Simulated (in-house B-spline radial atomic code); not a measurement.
# Po⁴⁶⁺: binding energies from hole states

Aim: binding energies of the shells of Po⁴⁶⁺, from runs with electrons taken out, set against the orbital energies of the parent.

Program: in-house B-spline radial atomic code version 1. Level of theory: Dirac-Hartree-Fock, average of configuration, Fermi nucleus, basis-set limit. These are calculated values, not measurements, unless marked.

## 1. What is computed

```
element       : polonium (Z = 84)
charge        : +46
electrons     : 38
configuration : [Kr] 4d2
Hamiltonian   : Dirac-Coulomb
nucleus       : Fermi, rms radius 5.563 fm
```

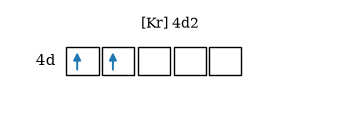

Occupation of the outer shells (arrows by Hund's rule).

The boxes draw the filling by Hund's rule, which heavy ions in jj coupling don't follow; these runs average over all states of the configuration.

Settings of the run:

```ini
Z = 84
electrons = 38.0
configuration = [Kr] 4d2
hamiltonian = dirac
method = hf
spin_polarised = False
nucleus = fermi
rms_radius = 5.5628
mass_number = 209
atomic_mass = 208.982430361
speed_of_light = 137.035999084
```

From the earlier run of the reference: total energy -20783.745497 hartree. Levels, eight at most:

```tsv
orbital	occupation	energy (eV)	<r> (bohr)
3p3/2	4	-5535.31	0.1720
3d3/2	4	-5050.64	0.1493
3d5/2	6	-4929.43	0.1540
4s1/2	2	-2941.90	0.3371
4p1/2	2	-2798.81	0.3333
4p3/2	4	-2615.43	0.3564
4d3/2	0.8	-2415.21	0.3438
4d5/2	1.2	-2377.22	0.3503
```

## 2. The 3d3/2 hole

In configurations, a minus sign after the shell means j = l − 1/2 and a plus sign j = l + 1/2; the count of electrons follows.

Changes to the settings of step 1:

```diff
@@ -1,4 +1,4 @@
 Z = 84
-electrons = 38.0
-configuration = [Kr] 4d2
+electrons = 37.0
+configuration = 1s2 2s2 2p6 3s2 3p6 3d-3 3d+6 4s2 4p6 4d2
 hamiltonian = dirac
```

The program writes no log. Results of the run, from its result record (rounded, main fields):

```text
{
  "status": "converged",
  "iterations": 8,
  "energy [hartree]": {"total": -20598.434309, "kinetic": 24435.6899799, "nuclear": -48857.3269897, "coulomb": 4119.01737652, "exact_exchange": -295.814675712},
  "breit [hartree]": {"gaunt": 29.15648, "retardation": -3.039101, "frequency_dependence": -0.6452486},
  "qed [hartree]": {"self_energy": 23.18365, "uehling": -5.074871, "wichmann_kroll": 0.2413106},
  "total_with_corrections [hartree]": -20554.5782967,
  "orbitals [hartree, bohr; first row names the columns]": [
    ["name", "occ", "eps", "<r>"],
    ["1s1/2", 2.0, -3535.2944, 0.01554],
    ["2s1/2", 2.0, -717.57119, 0.06456],
    ["2p1/2", 2.0, -692.16765, 0.052897],
    ["2p3/2", 4.0, -601.82658, 0.062001],
    ["3s1/2", 2.0, -240.71323, 0.16514],
    ["3p1/2", 2.0, -229.3718, 0.15583],
    ["3p3/2", 4.0, -208.29866, 0.1711],
    ["3d3/2", 3.0, -190.90118, 0.14826],
    ["3d5/2", 6.0, -186.44244, 0.15295],
    ["4s1/2", 2.0, -111.2554, 0.33418],
    ["4p1/2", 2.0, -106.01435, 0.33007],
    ["4p3/2", 4.0, -99.141626, 0.35273],
    ["4d3/2", 0.8, -91.830749, 0.33967],
    ["4d5/2", 1.2, -90.471057, 0.34569]
  ],
  "sum_r [bohr^k]": {"-1": 581.706, "1": 6.628827, "2": 1.862394},
  "energy_minus_base [hartree]": 185.311188,
  "energy_minus_base_with_corrections [hartree]": 185.084592
}
```

It took 0.52 s on 1 thread, shared host.

energy_minus_base is the energy less that of the reference run.

## 3. The 3d5/2 hole

Changes to the settings of step 2:

```diff
@@ -2,3 +2,3 @@
 electrons = 37.0
-configuration = 1s2 2s2 2p6 3s2 3p6 3d-3 3d+6 4s2 4p6 4d2
+configuration = 1s2 2s2 2p6 3s2 3p6 3d-4 3d+5 4s2 4p6 4d2
 hamiltonian = dirac
```

Results of the run:

```text
{
  "status": "converged",
  "iterations": 8,
  "energy [hartree]": {"total": -20602.8694532, "kinetic": 24449.1743342, "nuclear": -48878.5775564, "coulomb": 4122.55601608, "exact_exchange": -296.022247077},
  "breit [hartree]": {"gaunt": 29.23302, "retardation": -3.039777, "frequency_dependence": -0.6422183},
  "qed [hartree]": {"self_energy": 23.17194, "uehling": -5.074682, "wichmann_kroll": 0.2413019},
  "total_with_corrections [hartree]": -20558.9460982,
  "orbitals [hartree, bohr; first row names the columns]": [
    ["name", "occ", "eps", "<r>"],
    ["1s1/2", 2.0, -3535.0371, 0.01554],
    ["2s1/2", 2.0, -717.3779, 0.064565],
    ["2p1/2", 2.0, -692.17855, 0.052924],
    ["2p3/2", 4.0, -601.48797, 0.061993],
    ["3s1/2", 2.0, -240.65194, 0.16517],
    ["3p1/2", 2.0, -229.69222, 0.15579],
    ["3p3/2", 4.0, -208.07396, 0.17119],
    ["3d3/2", 4.0, -190.8952, 0.14836],
    ["3d5/2", 5.0, -186.32826, 0.15298],
    ["4s1/2", 2.0, -111.24047, 0.33422],
    ["4p1/2", 2.0, -106.02949, 0.33005],
    ["4p3/2", 4.0, -99.112957, 0.35281],
    ["4d3/2", 0.8, -91.895147, 0.33932],
    ["4d5/2", 1.2, -90.402107, 0.34602]
  ],
  "sum_r [bohr^k]": {"-1": 581.959, "1": 6.625495, "2": 1.861592},
  "energy_minus_base [hartree]": 180.876043,
  "energy_minus_base_with_corrections [hartree]": 180.71679
}
```

Wall time 0.53 s (1 thread, shared host).

## 4. The 4s hole

Changes to the settings of step 3:

```diff
@@ -2,3 +2,3 @@
 electrons = 37.0
-configuration = 1s2 2s2 2p6 3s2 3p6 3d-4 3d+5 4s2 4p6 4d2
+configuration = 1s2 2s2 2p6 3s2 3p6 3d10 4s1 4p6 4d2
 hamiltonian = dirac
```

Results of the run:

```text
{
  "status": "converged",
  "iterations": 8,
  "energy [hartree]": {"total": -20675.6663517, "kinetic": 24494.5918291, "nuclear": -49065.2321911, "coulomb": 4195.32176096, "exact_exchange": -300.347750688},
  "breit [hartree]": {"gaunt": 29.3123, "retardation": -3.053904, "frequency_dependence": -0.6447147},
  "qed [hartree]": {"self_energy": 23.05875, "uehling": -5.049327, "wichmann_kroll": 0.2401434},
  "total_with_corrections [hartree]": -20631.7694679,
  "orbitals [hartree, bohr; first row names the columns]": [
    ["name", "occ", "eps", "<r>"],
    ["1s1/2", 2.0, -3532.252, 0.015539],
    ["2s1/2", 2.0, -714.39779, 0.064595],
    ["2p1/2", 2.0, -689.15834, 0.052933],
    ["2p3/2", 4.0, -598.63497, 0.062032],
    ["3s1/2", 2.0, -238.78337, 0.16584],
    ["3p1/2", 2.0, -227.69799, 0.15636],
    ["3p3/2", 4.0, -206.46376, 0.1718],
    ["3d3/2", 4.0, -188.73805, 0.14913],
    ["3d5/2", 6.0, -184.26933, 0.15382],
    ["4s1/2", 1.0, -110.71144, 0.33554],
    ["4p1/2", 2.0, -105.16711, 0.33184],
    ["4p3/2", 4.0, -98.352835, 0.35482],
    ["4d3/2", 0.8, -91.197837, 0.34164],
    ["4d5/2", 1.2, -89.779079, 0.34809]
  ],
  "sum_r [bohr^k]": {"-1": 584.1807, "1": 6.474737, "2": 1.781403},
  "energy_minus_base [hartree]": 108.079145,
  "energy_minus_base_with_corrections [hartree]": 107.893421
}
```

Run time: 0.55 s. Hardware: 1 thread, shared host.

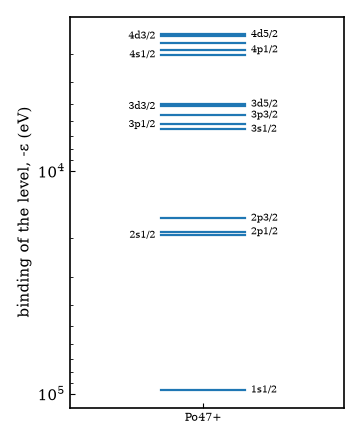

Orbital energies of this run on a logarithmic scale.

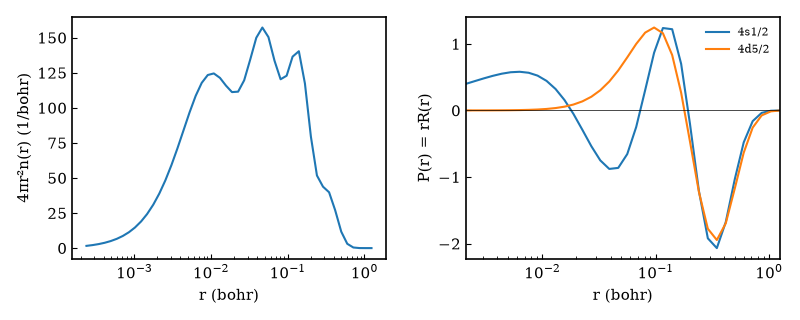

Radial density (left) and the radial functions of 4s1/2, 4d5/2 (right).

On the record's full grid the radial density has clear maxima near r = 0.011, 0.047, 0.14 bohr.

X-ray form factor of the spherical density:

```tsv
sinθ/λ (1/Å)	f (electrons)
0	37.000
0.1	36.869
0.2	36.482
0.3	35.852
0.4	35.004
0.6	32.777
0.8	30.092
1	27.246
1.4	21.982
1.8	17.942
2.5	13.235
4	7.203
6	4.607
```

## 5. The 4p1/2 hole

Changes to the settings of step 4:

```diff
@@ -2,3 +2,3 @@
 electrons = 37.0
-configuration = 1s2 2s2 2p6 3s2 3p6 3d10 4s1 4p6 4d2
+configuration = 1s2 2s2 2p6 3s2 3p6 3d10 4s2 4p-1 4p+4 4d2
 hamiltonian = dirac
```

Results of the run:

```text
{
  "status": "converged",
  "iterations": 8,
  "energy [hartree]": {"total": -20680.9286742, "kinetic": 24501.77286, "nuclear": -49075.1768607, "coulomb": 4193.48468416, "exact_exchange": -301.009357708},
  "breit [hartree]": {"gaunt": 29.24465, "retardation": -3.045814, "frequency_dependence": -0.6458056},
  "qed [hartree]": {"self_energy": 23.15446, "uehling": -5.069504, "wichmann_kroll": 0.2410271},
  "total_with_corrections [hartree]": -20637.0158519,
  "orbitals [hartree, bohr; first row names the columns]": [
    ["name", "occ", "eps", "<r>"],
    ["1s1/2", 2.0, -3532.4553, 0.015539],
    ["2s1/2", 2.0, -714.53611, 0.064583],
    ["2p1/2", 2.0, -689.18295, 0.052939],
    ["2p3/2", 4.0, -598.73761, 0.062027],
    ["3s1/2", 2.0, -238.90443, 0.16564],
    ["3p1/2", 2.0, -227.6416, 0.15654],
    ["3p3/2", 4.0, -206.52109, 0.17178],
    ["3d3/2", 4.0, -188.75393, 0.14911],
    ["3d5/2", 6.0, -184.31491, 0.1538],
    ["4s1/2", 2.0, -110.42484, 0.33582],
    ["4p1/2", 1.0, -105.47943, 0.33152],
    ["4p3/2", 4.0, -98.521482, 0.35459],
    ["4d3/2", 0.8, -91.05611, 0.34174],
    ["4d5/2", 1.2, -89.843897, 0.348]
  ],
  "sum_r [bohr^k]": {"-1": 584.2994, "1": 6.477493, "2": 1.78262},
  "energy_minus_base [hartree]": 102.816822,
  "energy_minus_base_with_corrections [hartree]": 102.647037
}
```

Run time: 0.53 s. Hardware: 1 thread, shared host.

## 6. The 4p3/2 hole

Changes to the settings of step 5:

```diff
@@ -2,3 +2,3 @@
 electrons = 37.0
-configuration = 1s2 2s2 2p6 3s2 3p6 3d10 4s2 4p-1 4p+4 4d2
+configuration = 1s2 2s2 2p6 3s2 3p6 3d10 4s2 4p-2 4p+3 4d2
 hamiltonian = dirac
```

Results of the run:

```text
{
  "status": "converged",
  "iterations": 8,
  "energy [hartree]": {"total": -20687.6614123, "kinetic": 24526.0144529, "nuclear": -49111.9189864, "coulomb": 4199.54011946, "exact_exchange": -301.29699831},
  "breit [hartree]": {"gaunt": 29.30668, "retardation": -3.045363, "frequency_dependence": -0.6338441},
  "qed [hartree]": {"self_energy": 23.15166, "uehling": -5.072488, "wichmann_kroll": 0.2411896},
  "total_with_corrections [hartree]": -20643.6798425,
  "orbitals [hartree, bohr; first row names the columns]": [
    ["name", "occ", "eps", "<r>"],
    ["1s1/2", 2.0, -3532.1149, 0.015539],
    ["2s1/2", 2.0, -714.33084, 0.064586],
    ["2p1/2", 2.0, -689.05953, 0.052932],
    ["2p3/2", 4.0, -598.49482, 0.062037],
    ["3s1/2", 2.0, -238.74026, 0.16568],
    ["3p1/2", 2.0, -227.59709, 0.15636],
    ["3p3/2", 4.0, -206.31169, 0.17203],
    ["3d3/2", 4.0, -188.61996, 0.14914],
    ["3d5/2", 6.0, -184.13761, 0.15383],
    ["4s1/2", 2.0, -110.34999, 0.33584],
    ["4p1/2", 2.0, -105.26001, 0.33187],
    ["4p3/2", 3.0, -98.489156, 0.35451],
    ["4d3/2", 0.8, -91.164861, 0.34177],
    ["4d5/2", 1.2, -89.651712, 0.34823]
  ],
  "sum_r [bohr^k]": {"-1": 584.7368, "1": 6.456299, "2": 1.766218},
  "energy_minus_base [hartree]": 96.0840843,
  "energy_minus_base_with_corrections [hartree]": 95.983046
}
```

Wall time 0.56 s (1 thread, shared host).

## 7. The 4d hole

Changes to the settings of step 6:

```diff
@@ -2,3 +2,3 @@
 electrons = 37.0
-configuration = 1s2 2s2 2p6 3s2 3p6 3d10 4s2 4p-2 4p+3 4d2
+configuration = 1s2 2s2 2p6 3s2 3p6 3d10 4s2 4p6 4d1
 hamiltonian = dirac
```

Results of the run:

```text
{
  "status": "converged",
  "iterations": 8,
  "energy [hartree]": {"total": -20695.8598862, "kinetic": 24536.7691052, "nuclear": -49128.5716007, "coulomb": 4199.75172083, "exact_exchange": -303.809111624},
  "breit [hartree]": {"gaunt": 29.36247, "retardation": -3.055578, "frequency_dependence": -0.6429956},
  "qed [hartree]": {"self_energy": 23.16592, "uehling": -5.072545, "wichmann_kroll": 0.2412002},
  "total_with_corrections [hartree]": -20651.8276248,
  "orbitals [hartree, bohr; first row names the columns]": [
    ["name", "occ", "eps", "<r>"],
    ["1s1/2", 2.0, -3531.9933, 0.015539],
    ["2s1/2", 2.0, -714.41236, 0.064588],
    ["2p1/2", 2.0, -689.09102, 0.052935],
    ["2p3/2", 4.0, -598.58965, 0.062033],
    ["3s1/2", 2.0, -238.83552, 0.16565],
    ["3p1/2", 2.0, -227.67056, 0.15633],
    ["3p3/2", 4.0, -206.43334, 0.17178],
    ["3d3/2", 4.0, -188.68551, 0.14912],
    ["3d5/2", 6.0, -184.21627, 0.15381],
    ["4s1/2", 2.0, -110.53796, 0.33578],
    ["4p1/2", 2.0, -105.26214, 0.33185],
    ["4p3/2", 4.0, -98.451917, 0.35469],
    ["4d3/2", 0.4, -91.221446, 0.34167],
    ["4d5/2", 0.6, -89.80635, 0.3481]
  ],
  "sum_r [bohr^k]": {"-1": 584.9351, "1": 6.464278, "2": 1.771303},
  "energy_minus_base [hartree]": 87.8856104,
  "energy_minus_base_with_corrections [hartree]": 87.8352636
}
```

Wall time 0.51 s (1 thread, shared host).

## 8. Binding energies

| hole | ΔSCF (eV) | with Breit, QED, recoil (eV) | −ε of the parent (eV) | −ε less ΔSCF (eV) |
| --- | --- | --- | --- | --- |
| 3d3/2 | 5042.57 | 5036.41 | 5050.64 | 8.06 |
| 3d5/2 | 4921.89 | 4917.55 | 4929.43 | 7.54 |
| 4s | 2940.98 | 2935.93 | 2941.90 | 0.91 |
| 4p1/2 | 2797.79 | 2793.17 | 2798.81 | 1.03 |
| 4p3/2 | 2614.58 | 2611.83 | 2615.43 | 0.85 |
| 4d | 2391.49 | 2390.12 | - | - |

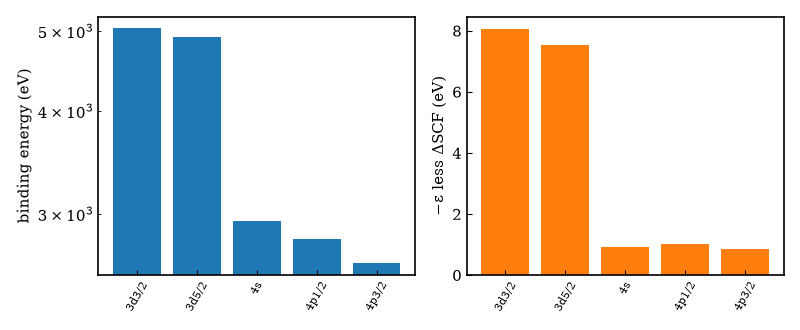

Binding energies (left) and their distance from the parent's orbital energies (right).

**Reading.** Relaxation of the remaining electrons brings each binding energy under −ε, by 8.1 eV for 3d3/2 and 0.85 eV for 4p3/2. The spin-orbit splitting of the 3d hole is 118.85 eV with those corrections. Two partly filled shells share a symmetry and can mix in the average, which may lower the energy, in these hole states: 3d3/2; 3d5/2. A dash stands where an open shell is averaged over j, so that no single parent level belongs to the hole. Values are for the free ion, measured from the vacuum level.
